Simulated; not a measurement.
**Single-point calculation, with input and output: La2O3**

La2O3 (P-62m, 5 atoms in the cell), computed with DFT r2SCAN, scalar-relativistic, plane waves, PAW, no spin polarisation.

The structure derives from an entry of the Crystallography Open Database. It belongs to a series of runs on one base structure; here: states of the whole zone by energy, transport at constant relaxation time.

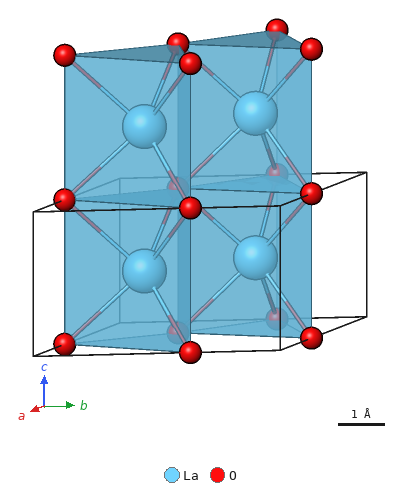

The input geometry (polyhedral view of the cell of the calculation, repeated 1 × 1 × 2, seen slightly off an axis; polyhedra are completed across the faces of the cell).

Summary

```csv
quantity,value
outcome,converged
space group (tolerance 0.01 Å),P-62m (189)
electrons treated,40
free energy,−14241.9923 eV
Fermi energy,11.046 eV
gap on the k-point mesh,1.95 eV
pressure,21.97 GPa
largest force (length of the vector),0.010 eV/Å
hardware,"8 threads of AMD EPYC (Zen 3), 189 GiB of memory available, shared host"
wall time,2.8 min (CPU time 22 min)
peak memory,1.6 GiB
```

The cell is under a pressure of 22 GPa at this level, so it is not at its equilibrium volume.

The input
```yaml
crystal:
  lattice:
    - [5.4531306597, 0.0, 0.0]
    - [-2.7265653299, 4.7225496815, 0.0]
    - [0.0, 0.0, 3.1786632901]
  atoms:
    - { symbol: La, position: [0.3333333333, 0.6666666667, 0.4999878081] }
    - { symbol: La, position: [0.6666666667, 0.3333333333, 0.5000121919] }
    - { symbol: O, position: [0.3633632168, 0.3633632168, 0.0] }
    - { symbol: O, position: [0.6366367832, 0.0, 0.0] }
    - { symbol: O, position: [0.0, 0.6366367832, 0.0] }
basis:
  ecutwfc: 500
  ecutrho_ratio: 4
kpoints:
  mp_grid: { grid: [8, 8, 6] }
hamiltonian:
  xc: r2scan
scf:
  occupations: { method: gaussian, width: 0.05 }
output:
  forces: true
  stress: true
  eigenvalues: true
  states_by_energy: { minimum_broadening: 0.05 }
```

Command:
```bash
dft run input.yaml --threads 8 --pin off --max-ram 15360MiB --backend cpu --events-out ev --progress --plain --runs-dir out
```

Output
```
Engine: dft, x86_64-unknown-linux-gnu
Pseudopotentials: kind: paw
Pseudopotential: La, paw, valence charge 11, recommended cutoff 500 eV (meta_gga), La.paw
Pseudopotential: O, paw, valence charge 6, recommended cutoff 500 eV (meta_gga), O.paw
Functional definition: r2SCAN
  parameter k0 = 0.174
  parameter k1 = 0.065
  parameter a1 = 4.9479
  exchange = r2scan_x(k0 = k0, k1 = k1, a1 = a1)
  correlation = r2scan_c
Crystal: 5 atoms, lattice volume = 81.859 Å³
Basis set: ecut = 500 eV, 2051 PW (Γ), exchange–correlation on 160×160×96 points (64 copies of the dense FFT grid, shifted against one another)
Bands: 25, of which v1, the nominal top of the filled ones, is band 20 counted from 1 (19 counted from 0)
Symmetry: 6 space group operations
Space group: P321 (ITA 150), of the structure as read, at distance tolerance 4.3e-5 Å
k-points: 50 of 384 (time reversal used)
Non-local potential: La, projectors of the file, l = 0: 3, l = 1: 2, l = 2: 2, l = 3: 3
Non-local potential: O, projectors of the file, l = 0: 2, l = 1: 2, l = 2: 1
PAW form: soft (Blöchl's): semilocal exchange-correlation on the pseudo side does not see the compensation charge
PAW frozen core: La, regenerated for the run's functional (the file was generated under x = pbe(κ = 0.804, μ = 0.2195149727645171), c = pbe(β = 0.06672455060314922))
PAW frozen core: O, regenerated for the run's functional (the file was generated under x = pbe(κ = 0.804, μ = 0.2195149727645171), c = pbe(β = 0.06672455060314922))
PAW one-centre angular grid: La, 974 points (default); XC on 160 Gauss nodes
PAW one-centre angular grid: O, 302 points (default); XC on 160 Gauss nodes
Initial density: superposition of atomic densities (neutral atoms: chi_scale 0, normalization atom), corrected by the library's trained network
Initial wavefunctions: pseudopotential atomic-orbital guess
Functional: x = r2scan, c = r2scan; τ floored in thin density (d = 2e-4 eV/Å³)
SCF iter   1: F=—  HF=-14241.805210 eV  |F-HF|=—  |Δ(HF+E_count)|=         —  Δρ=1.73e-2  dr2=3.32e-1  dr2_τ=2.72e-1  ethr=1.77e-3  ⟨swp⟩=6.5  Hψ=6189  notcnv=0
preconditioner: auto → Resta (q_TF=auto, 2.421 Å⁻¹)  ε∞=4.3  [insulator: Δε(μ)=2.180 eV  Ē_g=13.659 eV  σ=0.050 eV  W_gap=1.00  n_scr=26 (ndim 8)  ℏωp=24.6 eV  f_vac=0.102  D(μ)=0.00/eV (n_scr^D=0)  ε∞_Penn≈4.3]
SCF iter   2: F=—  HF=-14241.995328 eV  |F-HF|=—  |Δ(HF+E_count)|=   1.90e-1  Δρ=7.67e-3  dr2=2.51e-2  dr2_τ=1.17e-2  ethr=8.30e-4  ⟨swp⟩=4.0  Hψ=2835  notcnv=0  defer=50
SCF iter   3: F=—  HF=-14241.993199 eV  |F-HF|=—  |Δ(HF+E_count)|=   2.13e-3  Δρ=3.20e-3  dr2=8.23e-3  dr2_τ=4.33e-4  ethr=6.29e-5  ⟨swp⟩=3.5  Hψ=2301  notcnv=0  defer=50
SCF iter   4: F=—  HF=-14241.992314 eV  |F-HF|=—  |Δ(HF+E_count)|=   8.86e-4  Δρ=7.70e-4  dr2=5.63e-4  dr2_τ=3.88e-5  ethr=2.06e-5  ⟨swp⟩=3.1  Hψ=2344  notcnv=0  defer=50
SCF iter   5: F=—  HF=-14241.992338 eV  |F-HF|=—  |Δ(HF+E_count)|=   2.39e-5  Δρ=3.08e-4  dr2=1.13e-4  dr2_τ=5.65e-6  ethr=1.41e-6  ⟨swp⟩=2.5  Hψ=2382  notcnv=0  defer=50
SCF iter   6: F=—  HF=-14241.992335 eV  |F-HF|=—  |Δ(HF+E_count)|=   3.31e-6  Δρ=1.10e-4  dr2=1.30e-5  dr2_τ=7.58e-7  ethr=2.83e-7  ⟨swp⟩=2.1  Hψ=1934  notcnv=0  defer=50
SCF iter   7: F=—  HF=-14241.992334 eV  |F-HF|=—  |Δ(HF+E_count)|=   6.27e-8  Δρ=3.55e-5  dr2=1.31e-6  dr2_τ=1.97e-8  ethr=3.24e-8  ⟨swp⟩=2.0  Hψ=1727  notcnv=0  defer=50
SCF iter   8: F=-14241.992334 eV  HF=-14241.992334 eV  |F-HF|=2.59e-8  |Δ(HF+E_count)|=   6.75e-8  Δρ=6.71e-6  dr2=4.08e-8  dr2_τ=9.63e-10  ethr=2.50e-10  ⟨swp⟩=12.9  Hψ=6915  notcnv=0
SCF 1 converged in 8 iterations: F = -14241.992334 eV  dr2 = 4.08e-8
  greatest PAW one-centre occupation: 0.967 electrons in one spin orbital (limit 2), on the La atom at site 1 (counted from 0), in its partial waves of l = 0
NSCF: frozen V_eff on 8 k-points
SCF converged after 8 iterations
Free energy (F): -14241.992334 eV
Harris-Foulkes:  -14241.992334 eV  (|F-HF|=2.59e-8)
Internal energy: -14241.992334 eV  (E = F + TS)
E sigma→0 (E₀):  -14241.992334 eV
Fermi energy:    11.045676 eV
--- Per-component energies (eV) ---
  E_band       = -51.528435
  E_kinetic    = 932.920262
  E_local      = -1900.215421  (includes V_loc(G=0)·N_el)
  E_nonlocal   = 333.943866
  E_hartree    = 716.742838
  E_xc         = -492.910097
  E_vxc        = -650.421205  (∫ρ·V_xc dr)
  E_paw        = -11357.664929  (= ΣΔE_a)
  E_vpaw       = -238.909178  (= ΣTr[D̂ρ^β])
  E_aug_tail   = 0.003145  (compensation charges beyond the density's cutoff)
  E_vtau       = 37.659079  (kinetic-family band-sum trace: ∫τ·v_τ [+ j·A + Jᵃ·Aᵃ] dr)
  E_ewald      = -2474.853200
  E_core_change = 0.041202  (= ΣΔE_core)
  E_smearing   = -0.000000  (= −TS)
  E_closure    = -0.000000  (closes the sum)
  Σ components = -14241.992334   (vs F -14241.992334, Δ=0.00e0)
--- Forces (eV/Å), atoms counted from 1 ---
  atom   1  La     0.00000000     0.00000000     0.00011892
  atom   2  La     0.00000000    -0.00000000    -0.00011892
  atom   3  O     -0.00519158    -0.00899208     0.00000000
  atom   4  O      0.01038315     0.00000000    -0.00000000
  atom   5  O     -0.00519158     0.00899208     0.00000000
  max |Σ_I F_I| component: 5.03e-17 eV/Å
--- Stress (GPa, compression-positive) ---
       21.926928      -0.000000       0.000000
       -0.000000      21.926928      -0.000000
        0.000000      -0.000000      22.041836
  P = ⅓ Tr σ = 21.9652 GPa (219.652 kbar)
--- Band table (eV; the first three rows and the last of 50) ---
  k-point 0: bands = ["-22.0925", "-21.2655", "-9.6215", "-9.6215", "-7.4328", "-5.0275", "-5.0275", "-4.1473", "-3.2362", "-2.6941", "-2.6941", "6.5136", "6.7952", "6.7952", "7.5122", "7.8374", "7.8374", "8.2446", "8.2446", "9.2162", "12.0202", "13.9184", "14.4600", "14.4600", "15.1901"]
  k-point 1: bands = ["-21.9620", "-21.1655", "-9.3442", "-9.3442", "-8.4138", "-4.9594", "-4.9593", "-4.1638", "-3.4982", "-3.2283", "-3.2281", "6.7479", "6.7480", "7.6494", "7.8092", "7.8092", "7.9372", "8.1185", "8.1186", "8.5370", "12.5531", "14.1346", "14.6537", "14.6537", "15.0172"]
  k-point 2: bands = ["-21.6803", "-20.9550", "-9.8611", "-8.5897", "-8.5897", "-5.6427", "-5.2722", "-5.2720", "-3.9523", "-3.9521", "-2.6633", "6.1437", "6.1438", "7.3454", "7.7424", "7.7425", "8.4075", "8.4076", "8.6958", "9.3994", "13.6235", "14.4961", "14.7041", "14.8979", "14.8979"]
  k-point 49: bands = ["-21.2463", "-21.1522", "-9.7415", "-9.4557", "-7.9961", "-6.2424", "-5.1952", "-4.8052", "-4.2419", "-3.7490", "-3.5815", "6.6623", "6.8414", "7.4437", "7.5681", "7.6279", "7.6427", "7.7580", "8.9062", "8.9526", "14.4262", "14.4718", "14.7373", "14.7428", "14.8021"]
```
